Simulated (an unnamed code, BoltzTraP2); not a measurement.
# Ga2O3: band edges, effective masses and transport, part 2 of 4

How do electrons and holes move in Ga2O3? Find the band edges, their curvature and the transport coefficients against doping.

unnamed code; DFT PBEsol, scalar-relativistic, plane waves, PAW.

So far, gap on the ground-state mesh (eV): step 2 (a first look on a coarse mesh) 2.34.

### 3. Run at the given cell

The cell keeps its given size, so that the results do not carry the functional's error in volume. The ions relax in it.

input.yaml

```yaml
crystal:
  lattice:
    - [6.107, -1.51855, 0.0]
    - [6.107, 1.51855, 0.0]
    - [-1.385989, 0.0, 5.630009]
  atoms:
    - { symbol: Ga, position: [0.0905, 0.0905, 0.7946] }
    - { symbol: Ga, position: [0.9095, 0.9095, 0.2054] }
    - { symbol: Ga, position: [0.65866, 0.65866, 0.31402] }
    - { symbol: Ga, position: [0.34134, 0.34134, 0.68598] }
    - { symbol: O, position: [0.1645, 0.1645, 0.1098] }
    - { symbol: O, position: [0.8355, 0.8355, 0.8902] }
    - { symbol: O, position: [0.1733, 0.1733, 0.5632] }
    - { symbol: O, position: [0.8267, 0.8267, 0.4368] }
    - { symbol: O, position: [0.4959, 0.4959, 0.2566] }
    - { symbol: O, position: [0.5041, 0.5041, 0.7434] }
kpoints:
  mp_grid: { grid: [10, 10, 6] }
hamiltonian:
  xc: pbesol
scf:
  occupations: { method: gaussian, width: 0.02 }
output:
  forces: true
  stress: true
  eigenvalues: true
  populations: true
  write_density: true
  write_potential: true
  elf: true
  volumetric_format: npy
relax:
  adjacent_minimum: "off"
  f_tol: 0.001
  max_steps: 60
```

The run is started by

```
$ dft run input.yaml --threads 4 --pin off --max-ram 16384MiB --backend cpu --events-out ev --progress --plain --runs-dir out
```

Numbers of over 12 decimals in the logs are rounded to 6 here.

The log of the run:

```text
[...]
Crystal: 10 atoms, lattice volume = 104.423 Å³
Basis set: ecut = 420 eV, 2037 PW (Γ), FFT grids on a1−a2, a2, a3, exchange–correlation on 48×90×80 points (8 copies of the dense FFT grid, shifted against one another)
Bands: 54, of which v1, the nominal top of the filled ones, is band 44 counted from 1 (43 counted from 0)
Symmetry: 4 space group operations
[...]
k-points: 172 of 600
[...]
SCF iter   1: F=—  HF=-18341.878852 eV  |F-HF|=—  |Δ(HF+E_count)|=         —  Δρ=1.64e-2  dr2=2.16e-1  ethr=1.77e-3  ⟨swp⟩=6.1  Hψ=34419  notcnv=0  defer=26
[...]
SCF iter   8: F=-18341.816226 eV  HF=-18341.816226 eV  |F-HF|=7.09e-10  |Δ(HF+E_count)|=   3.87e-8  Δρ=3.43e-6  dr2=1.05e-8  ethr=1.14e-10  ⟨swp⟩=8.0  Hψ=55859  notcnv=0
SCF 1 converged in 8 iterations: F = -18341.816226 eV  dr2 = 1.05e-8
[...]
relax step   1: F+E_penalty+E_count = -18341.81622572 eV  Δ(F+E_penalty+E_count) = +0.000e0 eV  max|allowed force component| = 1.174e-1 eV/Å  Δτ_max = 0.0000 Å  (8 SCF iters, dr2 threshold 1.00e-7 eV, accepted)
[...]
iter 1 solved again at ethr=1.17e-6 eV; its pass at ethr=3.10e-3 eV (dr2=1.03e-3 eV) is discarded
[...]
SCF iter   6: F=-18341.818864 eV  HF=-18341.818864 eV  |F-HF|=2.74e-8  |Δ(HF+E_count)|=   2.66e-7  Δρ=6.69e-6  dr2=5.29e-8  ethr=9.78e-10  ⟨swp⟩=8.7  Hψ=64520  notcnv=0
SCF 2 converged in 6 iterations: F = -18341.818864 eV  dr2 = 5.29e-8
relax step   2: F+E_penalty+E_count = -18341.81886422 eV  Δ(F+E_penalty+E_count) = -2.639e-3 eV  max|allowed force component| = 7.307e-2 eV/Å  Δτ_max = 0.0136 Å  (6 SCF iters, dr2 threshold 8.61e-7 eV, accepted)
SCF iter   1: F=—  HF=-18341.820196 eV  |F-HF|=—  |Δ(HF+E_count)|=         —  Δρ=1.62e-3  dr2=8.79e-4  ethr=1.00e-5  ⟨swp⟩=3.0  Hψ=21566  notcnv=0  defer=671
[...]
SCF iter   6: F=-18341.820052 eV  HF=-18341.820052 eV  |F-HF|=1.62e-8  |Δ(HF+E_count)|=   1.42e-7  Δρ=6.72e-6  dr2=5.36e-8  ethr=3.79e-10  ⟨swp⟩=13.4  Hψ=66596  notcnv=0
SCF 3 converged in 6 iterations: F = -18341.820052 eV  dr2 = 5.36e-8
relax step   3: F+E_penalty+E_count = -18341.82005190 eV  Δ(F+E_penalty+E_count) = -1.188e-3 eV  max|allowed force component| = 2.261e-2 eV/Å  Δτ_max = 0.0130 Å  (6 SCF iters, dr2 threshold 3.34e-7 eV, accepted)
[...]
relax step   4: F+E_penalty+E_count = -18341.82017005 eV  Δ(F+E_penalty+E_count) = -1.181e-4 eV  max|allowed force component| = 9.840e-3 eV/Å  Δτ_max = 0.0027 Å  (6 SCF iters, dr2 threshold 4.90e-8 eV, accepted)
[...]
relax step   5: F+E_penalty+E_count = -18341.82021421 eV  Δ(F+E_penalty+E_count) = -4.416e-5 eV  max|allowed force component| = 1.129e-2 eV/Å  Δτ_max = 0.0035 Å  (6 SCF iters, dr2 threshold 9.27e-9 eV, accepted)
[...]
relax step   6: F+E_penalty+E_count = -18341.82022744 eV  Δ(F+E_penalty+E_count) = -1.323e-5 eV  max|allowed force component| = 9.327e-4 eV/Å  Δτ_max = 0.0005 Å  (5 SCF iters, dr2 threshold 2.41e-8 eV, accepted)
[...]
SCF iter   3: F=-18341.820227 eV  HF=-18341.820227 eV  |F-HF|=2.11e-10  |Δ(HF+E_count)|=  6.55e-11  Δρ=5.07e-7  dr2=5.87e-10  ethr=1.14e-12  ⟨swp⟩=6.0  Hψ=42409  notcnv=0
SCF 7 converged in 3 iterations: F = -18341.820227 eV  dr2 = 5.87e-10
relax step   7: F+E_penalty+E_count = -18341.82022744 eV  Δ(F+E_penalty+E_count) = -1.066e-9 eV  max|allowed force component| = 9.300e-4 eV/Å  Δτ_max = 0.0000 Å  (3 SCF iters, accepted)
SCF converged after 3 iterations
Free energy (F): -18341.820227 eV
[...]
Internal energy: -18341.820227 eV  (E = F + TS)
E sigma→0 (E₀):  -18341.820227 eV
Fermi energy:    9.250538 eV
[...]
--- Forces (eV/Å), atoms counted from 1 ---
  atom   1  Ga     0.00012303     0.00000000     0.00008845
  atom   2  Ga    -0.00012303    -0.00000000    -0.00008845
  atom   3  Ga     0.00040032     0.00000000     0.00063664
  atom   4  Ga    -0.00040032    -0.00000000    -0.00063664
  atom   5  O     -0.00057657    -0.00000000     0.00021211
  atom   6  O      0.00057657     0.00000000    -0.00021211
  atom   7  O     -0.00019331     0.00000000    -0.00093000
  atom   8  O      0.00019331    -0.00000000     0.00093000
  atom   9  O      0.00057645     0.00000000     0.00009190
  atom  10  O     -0.00057645    -0.00000000    -0.00009190
  max |Σ_I F_I| component: 1.22e-19 eV/Å
--- Stress (GPa, compression-positive) ---
        1.878260       0.000000       0.137673
        0.000000       2.001938      -0.000000
        0.137673      -0.000000       1.863388
  P = ⅓ Tr σ = 1.9145 GPa (19.145 kbar)
--- Band table (eV; the first three rows and the last of 172) ---
  k-point 0: bands = [... 40 lower, 7.4120, 7.6011, 7.8002, 8.0724, 10.4037, 13.6896, 14.7058, 14.7804, ... 6 higher]
  k-point 1: bands = [... 40 lower, 7.4299, 7.4835, 7.7400, 7.8467, 10.8932, 13.8211, 14.6320, 14.8450, ... 6 higher]
  k-point 2: bands = [... 40 lower, 7.4359, 7.4881, 7.5685, 7.8030, 11.8503, 13.6772, 14.5990, 15.0270, ... 6 higher]
  k-point 171: bands = [... 40 lower, 7.4290, 7.4945, 7.5089, 8.0809, 13.2123, 13.3135, 14.2715, 14.5573, ... 6 higher]
--- Relaxed structure (7 steps of the walk, 7 accepted, 0 SCFs on fresh bases) ---
  F+E_penalty+E_count = -18341.82022744 eV   max|allowed force component| = 9.300e-4 eV/Å
  atoms:
    - { symbol: Ga, position: [0.091083, 0.091083, 0.795580] }
    - { symbol: Ga, position: [0.908917, 0.908917, 0.204420] }
    - { symbol: Ga, position: [0.658876, 0.658876, 0.314203] }
    - { symbol: Ga, position: [0.341124, 0.341124, 0.685797] }
    - { symbol: O, position: [0.166684, 0.166684, 0.109644] }
    - { symbol: O, position: [0.833316, 0.833316, 0.890356] }
    - { symbol: O, position: [0.172829, 0.172829, 0.561655] }
    - { symbol: O, position: [0.827171, 0.827171, 0.438345] }
    - { symbol: O, position: [0.496213, 0.496213, 0.255100] }
    - { symbol: O, position: [0.503787, 0.503787, 0.744900] }
--- Löwdin populations: 10 sites ---
  site symbol       q [e]
     0     Ga     11.9796
     1     Ga     11.9796
     2     Ga     12.0062
     3     Ga     12.0062
     4      O      6.6353
     5      O      6.6353
     6      O      6.6103
     7      O      6.6103
     8      O      6.6294
     9      O      6.6294
  spilling = 0.003163 (of n_electrons = 88.000000)
```

It took 1.7 min on 4 threads of Arm Neoverse V1, shared host; peak memory 0.95 GiB.

The steps of the relaxation:

| step | energy less that of the first step (eV) | largest force component (eV/Å) |
| --- | --- | --- |
| 1 | 0.0000 | 0.1174 |
| 2 | -0.0026 | 0.0731 |
| 3 | -0.0038 | 0.0226 |
| 4 | -0.0039 | 0.0098 |
| 5 | -0.0040 | 0.0113 |
| 6 | -0.0040 | 0.0009 |
| 7 | -0.0040 | 0.0009 |

Forces are held to the 4 operations that the run works with; a distortion that breaks them can't arise in this run.

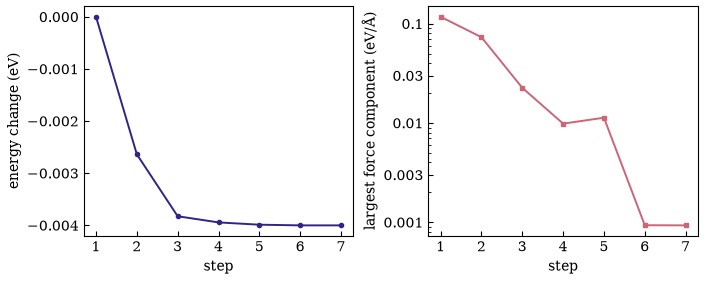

Energy and largest force along the relaxation.

The atoms that moved most (Å):

| atom | dx | dy | dz | length |
| --- | --- | --- | --- | --- |
| O5 | 0.027 | 0.000 | -0.001 | 0.027 |
| O6 | -0.027 | 0.000 | 0.001 | 0.027 |
| O10 | -0.006 | 0.000 | 0.008 | 0.010 |
| O9 | 0.006 | 0.000 | -0.008 | 0.010 |
| O7 | -0.004 | 0.000 | -0.009 | 0.009 |
| O8 | 0.004 | 0.000 | 0.009 | 0.009 |
| Ga1 | 0.006 | 0.000 | 0.006 | 0.008 |
| Ga2 | -0.006 | 0.000 | -0.006 | 0.008 |

The relaxed structure:

```cif
data_structure
_symmetry_space_group_name_H-M 'P 1'
_symmetry_Int_Tables_number 1
_cell_length_a 6.2930
_cell_length_b 6.2930
_cell_length_c 5.7981
_cell_angle_alpha 103.414
_cell_angle_beta 103.414
_cell_angle_gamma 27.928
_cell_volume 104.42
loop_
_atom_site_label
_atom_site_type_symbol
_atom_site_fract_x
_atom_site_fract_y
_atom_site_fract_z
_atom_site_occupancy
Ga1 Ga 0.09108 0.09108 0.79558 1
Ga2 Ga 0.90892 0.90892 0.20442 1
Ga3 Ga 0.65888 0.65888 0.31420 1
Ga4 Ga 0.34112 0.34112 0.68580 1
O5 O 0.16668 0.16668 0.10964 1
O6 O 0.83332 0.83332 0.89036 1
O7 O 0.17283 0.17283 0.56165 1
O8 O 0.82717 0.82717 0.43835 1
O9 O 0.49621 0.49621 0.25510 1
O10 O 0.50379 0.50379 0.74490 1
```

Numbers from this step:

- free energy: -18341.8202 eV
- pressure: 1.915 GPa
- energy per atom: -1834.1820 eV
- VBM k: 0.4, -0.5, -0.5
- gap on the ground-state mesh: 2.306 eV
- direct gap on the ground-state mesh: 2.331 eV

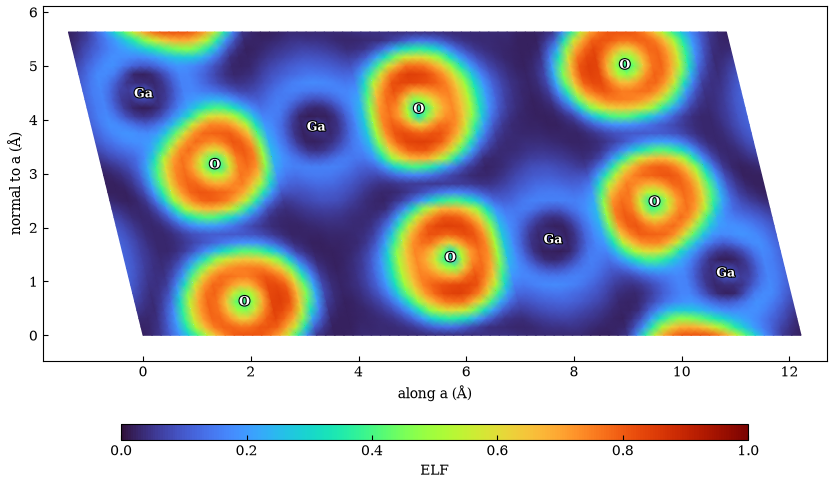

ELF in the ac plane of the conventional cell at fractional y = 0.000, with atoms of Ga and O within 0.2 Å of it. It is the smooth field of the valence electrons, not physical close to the nuclei.

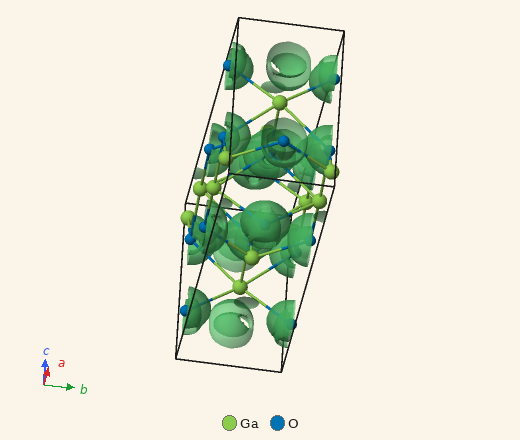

Surface of ELF = 0.77.

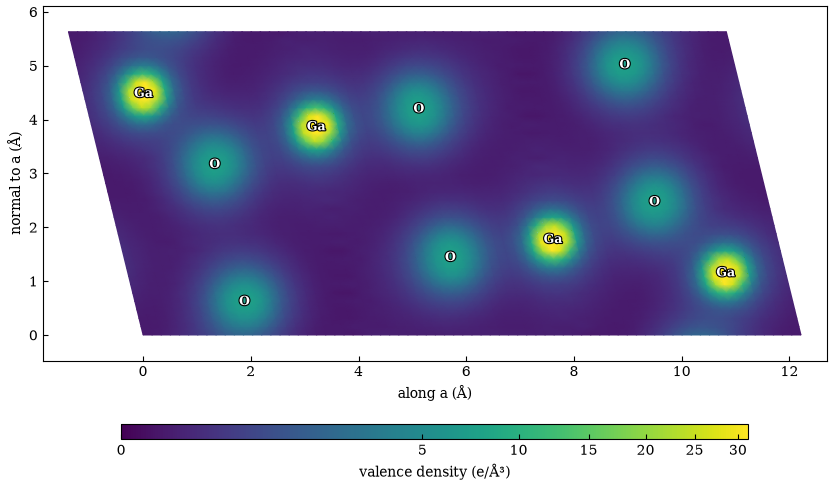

Valence density in the ac plane of the conventional cell at fractional y = 0.000, with atoms of Ga and O within 0.2 Å of it. It is the smooth field of the valence electrons, not physical close to the nuclei. The colour scale is stretched toward low values.

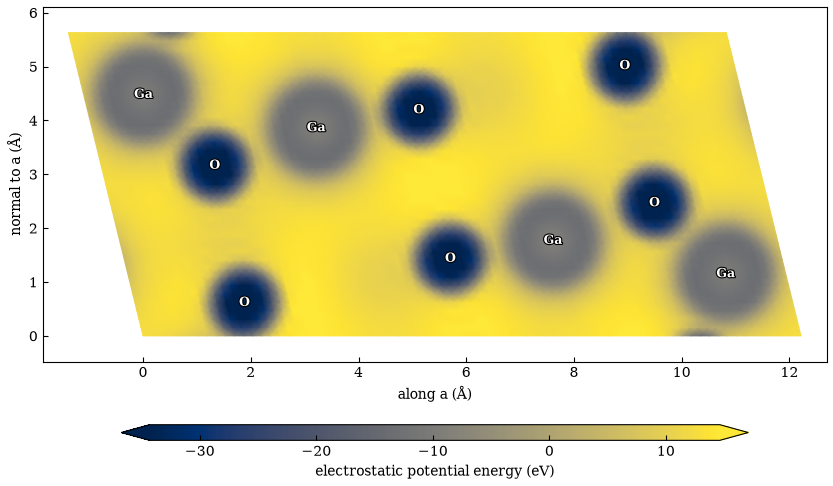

Electrostatic potential energy in the ac plane of the conventional cell at fractional y = 0.000, with atoms of Ga and O within 0.2 Å of it. With pseudopotentials it is smooth inside the atoms' cores, unlike the true potential.

### 4. Band mesh and path

A mesh of 12×12×8 points at fixed density shows where the extrema lie and feeds the interpolation.

input.yaml

```yaml
crystal:
  lattice:
    - [6.107, -1.51855, 0.0]
    - [6.107, 1.51855, 0.0]
    - [-1.385989, 0.0, 5.630009]
  atoms:
    - { symbol: Ga, position: [0.0910826323, 0.0910826323, 0.795580309] }
    - { symbol: Ga, position: [0.9089173677, 0.9089173677, 0.204419691] }
    - { symbol: Ga, position: [0.6588755172, 0.6588755172, 0.3142034553] }
    - { symbol: Ga, position: [0.3411244828, 0.3411244828, 0.6857965447] }
    - { symbol: O, position: [0.1666836196, 0.1666836196, 0.1096435699] }
    - { symbol: O, position: [0.8333163804, 0.8333163804, 0.8903564301] }
    - { symbol: O, position: [0.1728286643, 0.1728286643, 0.5616547945] }
    - { symbol: O, position: [0.8271713357, 0.8271713357, 0.4383452055] }
    - { symbol: O, position: [0.4962133323, 0.4962133323, 0.2550998777] }
    - { symbol: O, position: [0.5037866677, 0.5037866677, 0.7449001223] }
kpoints:
  mp_grid: { grid: [10, 10, 6] }
  band_path:
    path:
      - [[0.0, 0.0, 0.0], [-0.2663944, 0.2663944, 0.0]]
      - [[-0.7336056, -0.2663944, 0.0], [-0.5, -0.5, 0.0], [0.0, 0.0, 0.0], [-0.5, -0.5, 0.5], [-0.74186107, -0.25813893, 0.5]]
      - [[-0.25813893, 0.25813893, 0.5], [0.0, 0.0, 0.5], [0.0, 0.0, 0.0]]
      - [[-0.5, 0.0, 0.5], [0.0, 0.0, 0.0], [-0.5, 0.0, 0.0]]
    npoints: 8
hamiltonian:
  xc: pbesol
scf:
  occupations: { method: gaussian, width: 0.01 }
  n_extra_bands: 16
output:
  eigenvalues: true
  boltztrap: { nscf_kmesh: [12, 12, 8] }
checkpoint:
  read: start.run
  write: ck
  compress: false
  write_wavefunctions: false
  write_every: 100000
```

The log of the run:

```text
Warning: checkpoint.read: basis.xc_grid differs: saved 2, current 1 (points along each axis for each point of the dense box; where the key is left out runs that use forces, runs that use the stress, dielectric runs by a finite field, finite-displacement phonons, runs of phonons.displacement_patterns under a GGA or a meta-GGA, phonons by method: dfpt, dielectric runs by the response, runs on support functions, runs on [...]
[...]
Crystal: 10 atoms, lattice volume = 104.423 Å³
Basis set: ecut = 420 eV, 2037 PW (Γ), FFT grids on a1−a2, a2, a3
Bands: 60, of which v1, the nominal top of the filled ones, is band 44 counted from 1 (43 counted from 0)
Symmetry: 4 space group operations
[...]
k-points: 172 of 600
[...]
SCF iter   1: F=—  HF=-18341.820251 eV  |F-HF|=—  |Δ(HF+E_count)|=         —  Δρ=7.74e-7  dr2=7.93e-10  ethr=3.35e-8  ⟨swp⟩=3.1  Hψ=67492  notcnv=0
eigensolver tolerance schedule: the retry pair's looser diagonalisation over-reported the residual by 37142.58 of it (diagonalisation noise at 0.67 of the residual, at the tolerance the schedule requests for it); recorded, not acted on — ethr = c·dr2/N_el stays at c = 1.0e-1
[...]
SCF iter   6: F=-18341.820251 eV  HF=-18341.820251 eV  |F-HF|=0.00e0  |Δ(HF+E_count)|=    0.00e0  Δρ=8.60e-9  dr2=7.36e-14  ethr=1.00e-12  ⟨swp⟩=1.0  Hψ=21328  notcnv=0
SCF 1 converged in 6 iterations: F = -18341.820251 eV  dr2 = 7.36e-14
[...]
NSCF: frozen V_eff on 76 k-points
[...]
SCF converged after 6 iterations
Free energy (F): -18341.820251 eV
[...]
Internal energy: -18341.820251 eV  (E = F + TS)
E sigma→0 (E₀):  -18341.820251 eV
Fermi energy:    9.250450 eV
[...]
--- Band table (eV; the first three rows and the last of 172) ---
  k-point 0: bands = [... 40 lower, 7.4120, 7.6011, 7.8001, 8.0724, 10.4037, 13.6896, 14.7058, 14.7804, ... 12 higher]
  k-point 1: bands = [... 40 lower, 7.4299, 7.4835, 7.7400, 7.8467, 10.8932, 13.8211, 14.6320, 14.8451, ... 12 higher]
  k-point 2: bands = [... 40 lower, 7.4359, 7.4881, 7.5685, 7.8030, 11.8503, 13.6772, 14.5990, 15.0270, ... 12 higher]
  k-point 171: bands = [... 40 lower, 7.4290, 7.4945, 7.5089, 8.0809, 13.2123, 13.3135, 14.2715, 14.5573, ... 12 higher]
```

Elapsed: 34 s, on 4 threads; peak memory 1.1 GiB.

Numbers from this step:

```yaml
free_energy: -18341.8203 eV
```

Electronic bands along the path, in eV, zero at the Fermi level of the run; v1 is the highest filled band, c1 the lowest empty one:

| point | v4 | v3 | v2 | v1 | c1 | c2 | c3 | c4 |
| --- | --- | --- | --- | --- | --- | --- | --- | --- |
| Γ | -1.84 | -1.65 | -1.45 | -1.18 | 1.15 | 4.44 | 5.46 | 5.53 |
| C | -2.02 | -1.93 | -1.65 | -1.28 | 4.53 | 5.21 | 5.67 | 5.88 |
| jump to C2 | -2.02 | -1.93 | -1.65 | -1.28 | 4.53 | 5.21 | 5.67 | 5.88 |
| Y2 | -1.85 | -1.83 | -1.57 | -1.32 | 3.36 | 3.59 | 4.53 | 5.31 |
| Γ | -1.84 | -1.65 | -1.45 | -1.18 | 1.15 | 4.44 | 5.46 | 5.53 |
| M2 | -1.82 | -1.76 | -1.74 | -1.17 | 3.96 | 4.06 | 5.02 | 5.31 |
| D | -2.28 | -2.09 | -2.03 | -1.80 | 5.71 | 5.76 | 6.42 | 6.79 |
| jump to D2 | -2.28 | -2.09 | -2.03 | -1.80 | 5.71 | 5.76 | 6.42 | 6.79 |
| A | -1.86 | -1.81 | -1.65 | -1.47 | 3.55 | 3.66 | 5.52 | 5.96 |
| Γ | -1.84 | -1.65 | -1.45 | -1.18 | 1.15 | 4.44 | 5.46 | 5.53 |
| jump to L2 | -2.25 | -2.25 | -1.91 | -1.82 | 5.68 | 5.70 | 6.58 | 6.76 |
| Γ | -1.84 | -1.65 | -1.45 | -1.18 | 1.15 | 4.44 | 5.46 | 5.53 |
| V2 | -1.93 | -1.89 | -1.63 | -1.28 | 4.39 | 5.26 | 5.99 | 6.27 |

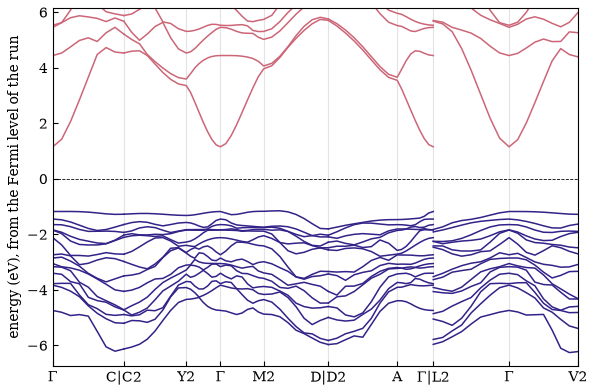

Electronic bands along the path; lines of filled and empty bands in two colours.

The path shows an indirect gap of 2.30 eV (valence top between M2 and D, conduction bottom at Γ). The least direct gap is 2.33 eV.

### 5. Search between mesh points

An extremum need not lie on a mesh point. Small steps around each candidate give slope and curvature, and a Newton step moves towards the true extremum.

input.yaml, the sections that differ from step 4:

```yaml
kpoints:
  mp_grid: { grid: [10, 10, 6] }
output:
  eigenvalues: true
  eigenstates:
    kpoints:
      - [0.416666667, -0.5, -0.5]
      - [0.484461851, -0.432204815, -0.515386177]
      - [0.399808901, -0.483142234, -0.5]
      - [0.416666667, -0.5, -0.4375]
      - [0.452684861, -0.440141324, -0.51087967]
      - [0.476525342, -0.463981806, -0.51087967]
      - [0.464605101, -0.452061565, -0.466685496]
      - [0.464605101, -0.452061565, -0.555073844]
      - [0.404746426, -0.488079759, -0.455805826]
      - [0.404746426, -0.488079759, -0.544194174]
      - [0.348871482, -0.567795185, -0.484613823]
      - [0.433524433, -0.516857766, -0.5]
      - [0.416666667, -0.5, -0.5625]
      - [0.380648473, -0.559858676, -0.48912033]
      - [0.356807991, -0.536018194, -0.48912033]
      - [0.368728232, -0.547938435, -0.533314504]
      - [0.368728232, -0.547938435, -0.444926156]
      - [0.428586907, -0.511920241, -0.544194174]
      - [0.428586907, -0.511920241, -0.455805826]
# crystal, hamiltonian, scf, checkpoint: as in step 4
```

The log of the run:

```text
[...]
Crystal: 10 atoms, lattice volume = 104.423 Å³
Basis set: ecut = 420 eV, 2037 PW (Γ), FFT grids on a1−a2, a2, a3
Bands: 60, of which v1, the nominal top of the filled ones, is band 44 counted from 1 (43 counted from 0)
Symmetry: 4 space group operations
[...]
k-points: 172 of 600
[...]
SCF iter   6: F=-18341.820251 eV  HF=-18341.820251 eV  |F-HF|=0.00e0  |Δ(HF+E_count)|=    0.00e0  Δρ=8.60e-9  dr2=7.36e-14  ethr=1.00e-12  ⟨swp⟩=1.0  Hψ=21328  notcnv=0
SCF 1 converged in 6 iterations: F = -18341.820251 eV  dr2 = 7.36e-14
[...]
SCF converged after 6 iterations
Free energy (F): -18341.820251 eV
[...]
Internal energy: -18341.820251 eV  (E = F + TS)
E sigma→0 (E₀):  -18341.820251 eV
Fermi energy:    9.250450 eV
[...]
--- Band table (eV; the first three rows and the last of 172) ---
  k-point 0: bands = [... 40 lower, 7.4120, 7.6011, 7.8001, 8.0724, 10.4037, 13.6896, 14.7058, 14.7804, ... 12 higher]
  k-point 1: bands = [... 40 lower, 7.4299, 7.4835, 7.7400, 7.8467, 10.8932, 13.8211, 14.6320, 14.8451, ... 12 higher]
  k-point 2: bands = [... 40 lower, 7.4359, 7.4881, 7.5685, 7.8030, 11.8503, 13.6772, 14.5990, 15.0270, ... 12 higher]
  k-point 171: bands = [... 40 lower, 7.4290, 7.4945, 7.5089, 8.0809, 13.2123, 13.3135, 14.2715, 14.5573, ... 12 higher]
```

Wall time 15 s (4 threads); peak memory 0.96 GiB.

(Continued in part 3 of 4.)

[Launcher and loader lines and one remark on files are left out of these logs.]

[Logs are printed without paths, hosts, clocks, repeated set-up lines and the standing remarks that a program may print on its own settings, such as how far it seeks lower states.]

[Hosts, paths, dates, database ids (printed as entryN), source tags and the programs' standing remarks are cut or masked in the printed files.]
